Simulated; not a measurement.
## Single-point calculation, with input and output: EuMn2P2

System: EuMn2P2 (P-3m1, 5 atoms in the cell).
Method: DFT, PBE, plane waves, PAW, spin-polarised.

The structure derives from an entry of the Crystallography Open Database. Figures and captions count atoms from 1; the log counts them from 0 in places.

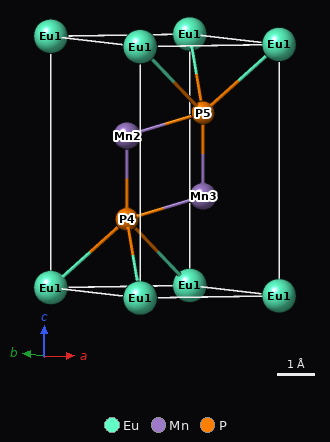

The structure as given in the input (ball-and-stick view of the cell of the calculation, seen at an oblique angle; atoms are numbered from 1 in the order of the input). An atom can appear more than once, as a periodic image.

**The input**
```yaml
crystal:
  lattice:
    - [3.8106871034, -2.7e-09, 0.0]
    - [-1.9053435494, 3.3001518387, 0.0]
    - [0.0, 0.0, 6.8327692197]
  atoms:
    - { symbol: Eu, position: [0.0, 0.0, 0.0], spin: 7.22 }
    - { symbol: Mn, position: [0.3333333333, 0.6666666667, 0.6153650886], spin: 2.14 }
    - { symbol: Mn, position: [0.6666666667, 0.3333333333, 0.3846349114], spin: 2.14 }
    - { symbol: P, position: [0.3333333333, 0.6666666667, 0.2824877086] }
    - { symbol: P, position: [0.6666666667, 0.3333333333, 0.7175122914] }
basis:
  ecutwfc: 420
kpoints:
  mp_grid: { grid: [9, 9, 6] }
hamiltonian:
  xc: pbe
scf:
  occupations: { method: gaussian, width: 0.05 }
  lower_state_search: "off"
  n_extra_bands: 16
  mixing: { preconditioner: none }
output:
  forces: true
  eigenvalues: true
  stress: true
magnetization:
  spin_polarized: true
```

Launch command:
```bash
dft run input.yaml --threads 8 --pin off --max-ram 14336MiB --backend cpu --events-out ev --progress --plain --runs-dir out
```

**The program's output**
```
scf.n_extra_bands = 16 over 29 filled bands (N_el = 57.0): the run solves 45 bands
Engine: dft, aarch64-unknown-linux-gnu
Pseudopotentials: kind: paw
Pseudopotential: Eu, paw, valence charge 17, recommended cutoff 420 eV (normal), Eu.paw
Pseudopotential: Mn, paw, valence charge 15, recommended cutoff 420 eV (normal), Mn.paw
Pseudopotential: P, paw, valence charge 5, recommended cutoff 420 eV (normal), P.paw
Functional definition: PBE
  parameter kappa = 0.804
  parameter beta = 0.06672455060314922
  exchange = pbe_x(kappa = kappa, mu = beta*pi^2/3)
  correlation = pbe_c(beta = beta)
Crystal: 5 atoms, lattice volume = 85.928 Å³
Basis set: ecut = 420 eV, 1667 PW (Γ), exchange–correlation on 54×54×96 points (8 copies of the dense FFT grid, shifted against one another)
Bands: 45, of which v1, the nominal top of the filled ones, is band 29 counted from 1 (28 counted from 0)
Symmetry: 12 space group operations
Space group: P-3m1 (ITA 164), of the structure as read, at distance tolerance 4.4e-5 Å
Magnetic group: BNS 164.85 (UNI 1315), of the structure as read, at distance tolerance 4.4e-5 Å
k-points: 62 of 486
Non-local potential: Eu, projectors of the file, l = 0: 3, l = 1: 2, l = 2: 2, l = 3: 3
Non-local potential: Mn, projectors of the file, l = 0: 3, l = 1: 2, l = 2: 3, l = 3: 1
Non-local potential: P, projectors of the file, l = 0: 2, l = 1: 2, l = 2: 2
PAW form: soft (Blöchl's): semilocal exchange-correlation on the pseudo side does not see the compensation charge
PAW one-centre angular grid: Eu, 590 points (default); XC on 64 Gauss nodes
PAW one-centre angular grid: Mn, 590 points (default); XC on 64 Gauss nodes
PAW one-centre angular grid: P, 110 points (default); XC on 64 Gauss nodes
Initial density: superposition of atomic densities (chi_scale 0.1, normalization cell)
Starting moments: Σ|m| = 11.5 μB on 3 of 5 sites
Initial wavefunctions: pseudopotential atomic-orbital guess
Functional: x = pbe(κ = 0.804, μ = 0.2195149727645171), c = pbe(β = 0.06672455060314922)
SCF iter   1: F=—  HF=-18077.028370 eV  |F-HF|=—  |Δ(HF+E_count)|=         —  Δρ=1.72e-1 (↑1.72e-1 ↓1.64e-1)  dr2=2.59e0  dr2_m=2.20e1  M=10.814 μB ∫|m|=11.135 μB  β_m=0.30  ethr=3.10e-3  ⟨swp⟩=6.3  Hψ=22405  notcnv=0  defer=12
SCF iter   2: F=—  HF=-18078.949524 eV  |F-HF|=—  |Δ(HF+E_count)|=    1.92e0  Δρ=1.66e-1 (↑1.66e-1 ↓1.17e-1)  dr2=1.34e1  dr2_m=1.45e1  M=10.889 μB ∫|m|=11.272 μB  β_m=0.30  ethr=3.10e-3  ⟨swp⟩=2.9  Hψ=9110  notcnv=0  defer=699
SCF iter   3: F=—  HF=-18079.304901 eV  |F-HF|=—  |Δ(HF+E_count)|=   3.55e-1  Δρ=9.79e-2 (↑9.27e-2 ↓9.79e-2)  dr2=4.17e1  dr2_m=1.03e0  M=8.914 μB ∫|m|=9.251 μB  β_m=0.30  ethr=3.10e-3  ⟨swp⟩=3.3  Hψ=11306  notcnv=0  defer=663
SCF iter   4: F=—  HF=-18079.640095 eV  |F-HF|=—  |Δ(HF+E_count)|=   3.35e-1  Δρ=1.32e-1 (↑1.32e-1 ↓6.97e-2)  dr2=4.22e0  dr2_m=7.92e0  M=10.978 μB ∫|m|=11.416 μB  β_m=1.00  ethr=3.10e-3  ⟨swp⟩=3.1  Hψ=11434  notcnv=0  defer=680
SCF iter   5: F=—  HF=-18078.697006 eV  |F-HF|=—  |Δ(HF+E_count)|=   9.43e-1  Δρ=5.45e-2 (↑5.45e-2 ↓1.50e-2)  dr2=3.93e0  dr2_m=5.98e-1  M=10.909 μB ∫|m|=11.408 μB  β_m=1.00  ethr=3.10e-3  ⟨swp⟩=2.6  Hψ=10184  notcnv=0  defer=734
SCF iter   6: F=—  HF=-18079.026620 eV  |F-HF|=—  |Δ(HF+E_count)|=   3.30e-1  Δρ=3.39e-2 (↑3.39e-2 ↓1.04e-2)  dr2=1.68e0  dr2_m=1.99e-1  M=10.895 μB ∫|m|=11.403 μB  β_m=1.00  ethr=3.10e-3  ⟨swp⟩=2.4  Hψ=7050  notcnv=0  defer=711
SCF iter   7: F=—  HF=-18079.179708 eV  |F-HF|=—  |Δ(HF+E_count)|=   1.53e-1  Δρ=1.66e-2 (↑1.66e-2 ↓2.80e-3)  dr2=2.37e-1  dr2_m=6.76e-2  M=10.581 μB ∫|m|=11.071 μB  β_m=0.30  ethr=2.95e-3  ⟨swp⟩=2.7  Hψ=7570  notcnv=0  defer=712
SCF iter   8: F=—  HF=-18079.257780 eV  |F-HF|=—  |Δ(HF+E_count)|=   7.81e-2  Δρ=3.62e-3 (↑3.62e-3 ↓2.02e-3)  dr2=8.39e-3  dr2_m=5.73e-3  M=10.704 μB ∫|m|=11.204 μB  β_m=0.30  ethr=4.16e-4  ⟨swp⟩=2.4  Hψ=6519  notcnv=0  defer=704
SCF iter   9: F=—  HF=-18079.306776 eV  |F-HF|=—  |Δ(HF+E_count)|=   4.90e-2  Δρ=7.43e-3 (↑7.43e-3 ↓3.30e-3)  dr2=6.50e-2  dr2_m=1.42e-2  M=10.795 μB ∫|m|=11.298 μB  β_m=1.00  ethr=1.47e-5  ⟨swp⟩=2.1  Hψ=8665  notcnv=0  defer=701
SCF iter  10: F=—  HF=-18079.327561 eV  |F-HF|=—  |Δ(HF+E_count)|=   2.08e-2  Δρ=4.40e-3 (↑4.40e-3 ↓7.48e-4)  dr2=1.47e-2  dr2_m=4.88e-3  M=10.735 μB ∫|m|=11.238 μB  β_m=0.30  ethr=1.47e-5  ⟨swp⟩=2.5  Hψ=8289  notcnv=0  defer=701
SCF iter  11: F=—  HF=-18079.339723 eV  |F-HF|=—  |Δ(HF+E_count)|=   1.22e-2  Δρ=1.46e-3 (↑1.46e-3 ↓1.21e-3)  dr2=2.02e-3  dr2_m=1.04e-3  M=10.792 μB ∫|m|=11.297 μB  β_m=1.00  ethr=1.47e-5  ⟨swp⟩=1.9  Hψ=7550  notcnv=0  defer=701
SCF iter  12: F=—  HF=-18079.345943 eV  |F-HF|=—  |Δ(HF+E_count)|=   6.22e-3  Δρ=1.04e-3 (↑1.04e-3 ↓4.00e-4)  dr2=5.58e-4  dr2_m=3.69e-4  M=10.793 μB ∫|m|=11.301 μB  β_m=0.30  ethr=3.55e-6  ⟨swp⟩=2.0  Hψ=6441  notcnv=0  defer=701
SCF iter  13: F=—  HF=-18079.349674 eV  |F-HF|=—  |Δ(HF+E_count)|=   3.73e-3  Δρ=7.33e-4 (↑7.13e-4 ↓7.33e-4)  dr2=4.65e-4  dr2_m=3.28e-4  M=10.814 μB ∫|m|=11.323 μB  β_m=1.00  ethr=9.79e-7  ⟨swp⟩=2.0  Hψ=7027  notcnv=0  defer=701
SCF iter  14: F=—  HF=-18079.351562 eV  |F-HF|=—  |Δ(HF+E_count)|=   1.89e-3  Δρ=3.75e-4 (↑3.38e-4 ↓3.75e-4)  dr2=4.82e-5  dr2_m=9.08e-5  M=10.823 μB ∫|m|=11.333 μB  β_m=1.00  ethr=8.15e-7  ⟨swp⟩=2.0  Hψ=6153  notcnv=0  defer=701
SCF iter  15: F=—  HF=-18079.352607 eV  |F-HF|=—  |Δ(HF+E_count)|=   1.04e-3  Δρ=9.43e-4 (↑9.43e-4 ↓1.53e-4)  dr2=8.10e-4  dr2_m=2.01e-4  M=10.821 μB ∫|m|=11.333 μB  β_m=0.30  ethr=8.45e-8  ⟨swp⟩=2.0  Hψ=8102  notcnv=0  defer=701
Mixer restart at iter 15: flushing history
spin-set hold released at iteration 15 (site moments' squared step at or under half its running peak, from the soft ceiling on): the magnetisation degrees of freedom join the quasi-Newton model from the next iteration; the mixer history was flushed
SCF iter  16: F=—  HF=-18079.354729 eV  |F-HF|=—  |Δ(HF+E_count)|=   2.12e-3  Δρ=4.84e-3 (↑4.84e-3 ↓1.55e-3)  dr2=3.69e-2  dr2_m=4.30e-3  M=10.878 μB ∫|m|=11.392 μB  β_m=0.08  ethr=8.45e-8  ⟨swp⟩=3.0  Hψ=10378  notcnv=0  defer=701  recentre
SCF iter  17: F=—  HF=-18079.352886 eV  |F-HF|=—  |Δ(HF+E_count)|=   1.84e-3  Δρ=1.35e-3 (↑1.35e-3 ↓9.55e-5)  dr2=2.12e-3  dr2_m=3.68e-4  M=10.820 μB ∫|m|=11.332 μB  β_m=0.01  ethr=8.45e-8  ⟨swp⟩=3.0  Hψ=10692  notcnv=0  defer=701
SCF iter  18: F=—  HF=-18079.352897 eV  |F-HF|=—  |Δ(HF+E_count)|=   1.12e-5  Δρ=3.50e-4 (↑3.50e-4 ↓2.96e-4)  dr2=2.29e-5  dr2_m=7.51e-5  M=10.831 μB ∫|m|=11.343 μB  β_m=0.01  ethr=8.45e-8  ⟨swp⟩=2.0  Hψ=6895  notcnv=0  defer=701
SCF iter  19: F=—  HF=-18079.353227 eV  |F-HF|=—  |Δ(HF+E_count)|=   3.30e-4  Δρ=9.83e-4 (↑9.83e-4 ↓2.82e-4)  dr2=7.53e-4  dr2_m=2.47e-4  M=10.828 μB ∫|m|=11.341 μB  β_m=0.04  ethr=4.02e-8  ⟨swp⟩=2.5  Hψ=7990  notcnv=0  defer=701
SCF iter  20: F=—  HF=-18079.353570 eV  |F-HF|=—  |Δ(HF+E_count)|=   3.44e-4  Δρ=5.32e-4 (↑3.67e-4 ↓5.32e-4)  dr2=3.03e-4  dr2_m=1.25e-4  M=10.845 μB ∫|m|=11.359 μB  β_m=0.05  ethr=4.02e-8  ⟨swp⟩=2.0  Hψ=7620  notcnv=0  defer=701
SCF iter  21: F=—  HF=-18079.353958 eV  |F-HF|=—  |Δ(HF+E_count)|=   3.88e-4  Δρ=1.62e-3 (↑1.62e-3 ↓7.91e-4)  dr2=3.80e-3  dr2_m=6.40e-4  M=10.864 μB ∫|m|=11.378 μB  β_m=0.03  ethr=4.02e-8  ⟨swp⟩=2.0  Hψ=7520  notcnv=0  defer=701  recentre
SCF iter  22: F=—  HF=-18079.354132 eV  |F-HF|=—  |Δ(HF+E_count)|=   1.74e-4  Δρ=2.34e-3 (↑2.34e-3 ↓9.68e-4)  dr2=7.52e-3  dr2_m=1.19e-3  M=10.871 μB ∫|m|=11.385 μB  β_m=0.04  ethr=4.02e-8  ⟨swp⟩=2.0  Hψ=7483  notcnv=0  defer=701
SCF iter  23: F=—  HF=-18079.354160 eV  |F-HF|=—  |Δ(HF+E_count)|=   2.77e-5  Δρ=2.12e-3 (↑2.12e-3 ↓9.77e-4)  dr2=5.84e-3  dr2_m=1.16e-3  M=10.870 μB ∫|m|=11.385 μB  β_m=0.04  ethr=4.02e-8  ⟨swp⟩=2.0  Hψ=8542  notcnv=0  defer=701
SCF iter  24: F=—  HF=-18079.354174 eV  |F-HF|=—  |Δ(HF+E_count)|=   1.41e-5  Δρ=1.57e-3 (↑1.57e-3 ↓5.91e-4)  dr2=3.84e-3  dr2_m=5.33e-4  M=10.881 μB ∫|m|=11.398 μB  β_m=0.13  ethr=4.02e-8  ⟨swp⟩=2.0  Hψ=7664  notcnv=0  defer=701
SCF iter  25: F=—  HF=-18079.354043 eV  |F-HF|=—  |Δ(HF+E_count)|=   1.31e-4  Δρ=3.04e-4 (↑3.04e-4 ↓8.60e-5)  dr2=5.65e-5  dr2_m=2.11e-5  M=10.881 μB ∫|m|=11.400 μB  β_m=0.25  ethr=4.02e-8  ⟨swp⟩=2.6  Hψ=8719  notcnv=0  defer=701
SCF iter  26: F=—  HF=-18079.354033 eV  |F-HF|=—  |Δ(HF+E_count)|=   9.81e-6  Δρ=3.29e-4 (↑3.29e-4 ↓5.48e-5)  dr2=6.93e-5  dr2_m=2.62e-5  M=10.881 μB ∫|m|=11.400 μB  β_m=0.25  ethr=4.02e-8  ⟨swp⟩=2.1  Hψ=6629  notcnv=0  defer=701
SCF iter  27: F=—  HF=-18079.354040 eV  |F-HF|=—  |Δ(HF+E_count)|=   7.26e-6  Δρ=3.99e-4 (↑3.99e-4 ↓8.92e-5)  dr2=2.41e-4  dr2_m=2.95e-5  M=10.878 μB ∫|m|=11.397 μB  β_m=0.21  ethr=4.02e-8  ⟨swp⟩=2.1  Hψ=6460  notcnv=0  defer=701
SCF iter  28: F=—  HF=-18079.354033 eV  |F-HF|=—  |Δ(HF+E_count)|=   7.83e-6  Δρ=7.47e-5 (↑7.47e-5 ↓2.51e-5)  dr2=3.72e-6  dr2_m=1.54e-6  M=10.880 μB ∫|m|=11.399 μB  β_m=0.36  ethr=4.02e-8  ⟨swp⟩=2.1  Hψ=6039  notcnv=0  defer=701
SCF iter  29: F=—  HF=-18079.354033 eV  |F-HF|=—  |Δ(HF+E_count)|=   2.43e-7  Δρ=7.16e-5 (↑7.16e-5 ↓1.52e-5)  dr2=4.27e-6  dr2_m=1.17e-6  M=10.880 μB ∫|m|=11.399 μB  β_m=0.43  ethr=6.53e-9  ⟨swp⟩=1.0  Hψ=4890  notcnv=0  defer=701
SCF iter  30: F=—  HF=-18079.354033 eV  |F-HF|=—  |Δ(HF+E_count)|=   1.86e-8  Δρ=3.29e-5 (↑3.29e-5 ↓4.52e-6)  dr2=9.25e-7  dr2_m=2.14e-7  M=10.881 μB ∫|m|=11.400 μB  β_m=0.32  ethr=6.53e-9  ⟨swp⟩=1.6  Hψ=5299  notcnv=0  defer=701
SCF iter  31: F=-18079.354033 eV  HF=-18079.354033 eV  |F-HF|=6.83e-8  |Δ(HF+E_count)|=   4.78e-8  Δρ=8.39e-6 (↑8.39e-6 ↓2.46e-6)  dr2=7.42e-8  dr2_m=1.50e-8  M=10.881 μB ∫|m|=11.400 μB  ethr=1.75e-10  ⟨swp⟩=11.3  Hψ=28720  notcnv=0
SCF 1 converged in 31 iterations: F = -18079.354033 eV  dr2 = 7.42e-8
  greatest PAW one-centre occupation: 1.000 electrons in one spin orbital (limit 2), on the Mn atom at site 2 (counted from 0), in its partial waves of l = 1
```

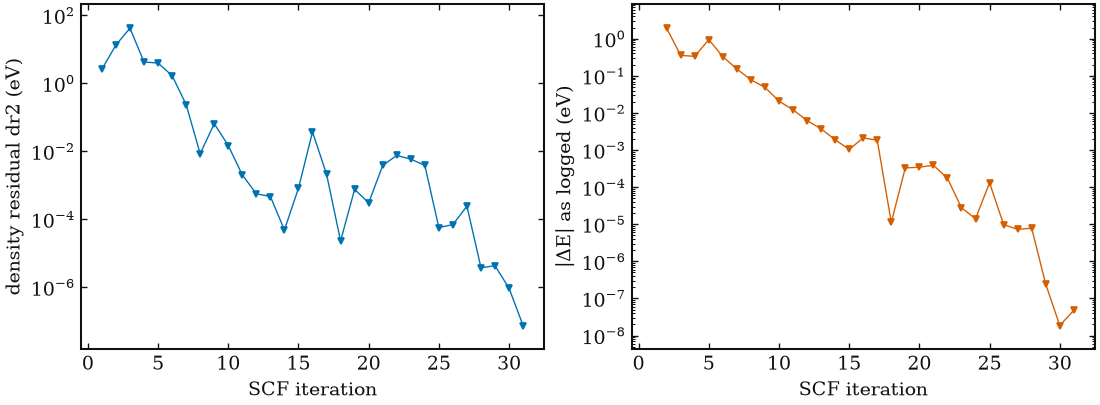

Convergence of the self-consistent field: density residual dr2 and size of the energy change against the SCF iteration. The residual falls unevenly and jumps up by a factor of two or more 8 times on the way down.

```
SCF converged after 31 iterations
Magnetization: 10.8808 μB (33.9404 up, 23.0596 down)
Absolute magnetization: 11.4003 μB (∫|ρ↑−ρ↓|, with the PAW one-centre terms)
Spin contamination: 0.1249 ħ² per cell (⟨S²⟩ above its minimum at these occupations)
Per-site moments (μB) at R_I (Å): [(6.562347253970799, 1.2072948668848134), (1.955306664427512, 0.9382206553493322), (1.9553066644275123, 0.9382206553493319), (-0.09426923371708826, 0.9382206553493322), (-0.09426923371708834, 0.9382206553493319)]
Free energy (F): -18079.354033 eV
Harris-Foulkes:  -18079.354033 eV  (|F-HF|=6.83e-8)
Internal energy: -18079.347944 eV  (E = F + TS)
E sigma→0 (E₀):  -18079.350988 eV
Entropy (-TS):   -0.006089 eV (-1.218 meV/atom)
Fermi energy:    12.916539 eV
--- Per-component energies (eV) ---
  E_band       = -447.791508
  E_kinetic    = 1119.697187
  E_local      = -6653.319812  (includes V_loc(G=0)·N_el)
  E_nonlocal   = 1007.333667
  E_hartree    = 2764.440256
  E_xc         = -536.003251
  E_vxc        = -626.514473  (∫ρ·V_xc dr)
  E_paw        = -10118.845138  (= ΣΔE_a)
  E_vpaw       = -823.859271  (= ΣTr[D̂ρ^β])
  E_aug_tail   = -0.000013  (compensation charges beyond the density's cutoff)
  E_ewald      = -5662.650839
  E_smearing   = -0.006089  (= −TS)
  E_closure    = -0.000000  (closes the sum)
  Σ components = -18079.354033   (vs F -18079.354033, Δ=0.00e0)
--- Forces (eV/Å), atoms counted from 1 ---
  atom   1  Eu     0.00000000     0.00000000     0.00000000
  atom   2  Mn    -0.00000000    -0.00000000     0.00353709
  atom   3  Mn     0.00000000     0.00000000    -0.00353709
  atom   4  P      0.00000000     0.00000000    -0.00472719
  atom   5  P     -0.00000000     0.00000000     0.00472719
  max |Σ_I F_I| component: 5.78e-18 eV/Å
--- Stress (GPa, compression-positive) ---
        0.023092       0.000000      -0.000000
       -0.000000       0.023092      -0.000000
       -0.000000      -0.000000       0.038288
  P = ⅓ Tr σ = 0.0282 GPa (0.282 kbar)
--- Band table (eV; the first three rows and the last of 124) ---
  k-point 0 ↑: bands = ["-67.1970", "-67.1709", "-36.0481", "-36.0481", "-35.9806", "-35.9806", "-35.8489", "-35.7818", "-28.1308", "-7.0165", "-6.6680", "-6.6680", "0.8819", "2.4290", "7.5843", "8.8616", "8.8616", "9.0355", "9.1616", "9.1616", "10.9015", "10.9015", "11.6120", "12.0149", "12.0149", "12.2851", "12.4477", "12.4477", "12.5071", "12.6295", "12.7023", "12.7023", "13.7913", "13.7913", "13.9634", "15.3795", "15.7168", "15.7168", "16.0042", "16.0042", "16.5768", "17.0799", "17.0799", "17.7054", "19.9064"]
  k-point 1 ↑: bands = ["-67.1970", "-67.1709", "-36.0481", "-36.0481", "-35.9806", "-35.9806", "-35.8489", "-35.7818", "-28.1308", "-7.0178", "-6.6680", "-6.6680", "0.9595", "2.3130", "7.6434", "8.8306", "8.8306", "9.0696", "9.1953", "9.1953", "10.9240", "10.9240", "11.5971", "12.0082", "12.0082", "12.3116", "12.4567", "12.4567", "12.5116", "12.6295", "12.6729", "12.6729", "13.5923", "13.7885", "13.7885", "15.4656", "15.4656", "15.7217", "16.1099", "16.1099", "16.8047", "17.3694", "17.3694", "17.6168", "19.9487"]
  k-point 2 ↑: bands = ["-67.1970", "-67.1709", "-36.0481", "-36.0481", "-35.9806", "-35.9806", "-35.8489", "-35.7818", "-28.1308", "-7.0205", "-6.6680", "-6.6680", "1.1675", "2.0316", "7.7569", "8.7817", "8.7817", "9.1438", "9.2502", "9.2502", "10.9702", "10.9702", "11.5790", "11.9929", "11.9929", "12.3826", "12.4769", "12.4769", "12.5293", "12.6178", "12.6178", "12.6295", "13.0347", "13.7767", "13.7767", "15.1782", "15.1782", "16.1493", "16.1652", "16.1652", "17.3653", "17.4802", "18.0146", "18.0146", "19.8516"]
  k-point 61 ↓: bands = ["-64.9334", "-64.9334", "-33.8269", "-33.8269", "-33.7732", "-33.6955", "-33.6955", "-33.6717", "-25.1256", "-4.8826", "-4.8826", "-4.6918", "2.5934", "2.5934", "8.5771", "8.5771", "8.8834", "9.2790", "9.9340", "9.9340", "11.7499", "12.2039", "12.6129", "12.6129", "13.2882", "13.9286", "13.9286", "14.5542", "14.5542", "15.4685", "16.4618", "16.4618", "16.7630", "17.1447", "17.1471", "17.1471", "17.2784", "17.7584", "17.7584", "18.8642", "20.2297", "20.4298", "20.4298", "20.6396", "21.4565"]
```

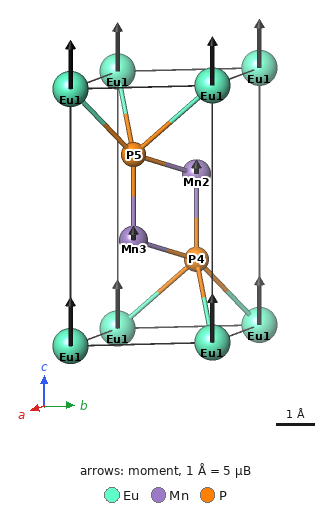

Magnetic moments of the sites as black arrows (ball-and-stick view of the cell of the calculation, seen slightly off an axis; atoms are numbered from 1 in the order of the input); small moments hardly show. The run is collinear, so the axis drawn is arbitrary. Site moments: Eu1 (6.56 μB); Mn2, Mn3 (1.96 μB); P4, P5 (−0.09 μB). They are counted near the atoms and needn't add up to the moment of the cell.

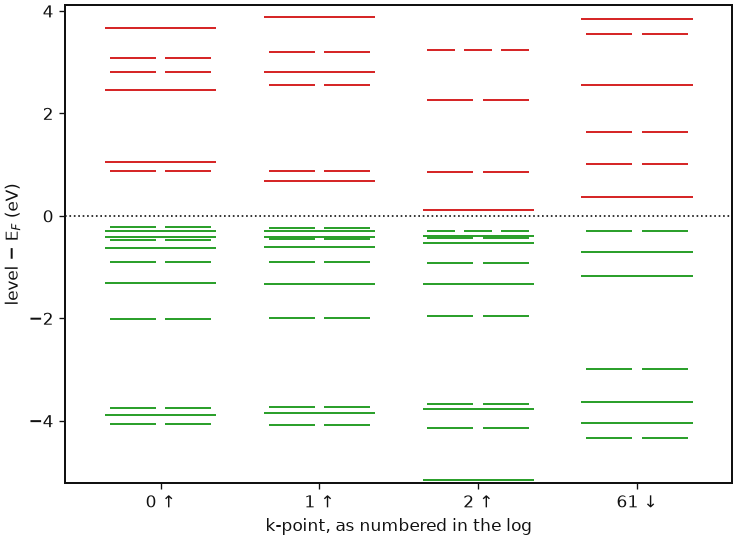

Kohn–Sham levels near the Fermi level (dotted) at the few k-points that the log prints; levels within 0.02 eV of each other stand side by side. The system is metallic on the full mesh.

**Summary**

| quantity | value |
| --- | --- |
| outcome | converged |
| space group (tolerance 0.01 Å) | P-3m1 (164) |
| electrons treated | 57 |
| free energy | −18079.3540 eV |
| Fermi energy | 12.917 eV |
| gap on the k-point mesh | none (metallic) |
| net moment of the cell | 10.88 μB |
| integrated absolute moment | 11.40 μB |
| pressure | 0.03 GPa |
| largest force (length of the vector) | 0.005 eV/Å |
| hardware | 8 threads of Arm Neoverse V2, 24 GiB of memory available, shared host |
| wall time | 10 s (CPU time 72 s) |
| peak memory | 0.7 GiB |

**Remarks**

Settings chosen away from the usual ones: scf.n_extra_bands set to 16; scf.mixing.preconditioner set to none.
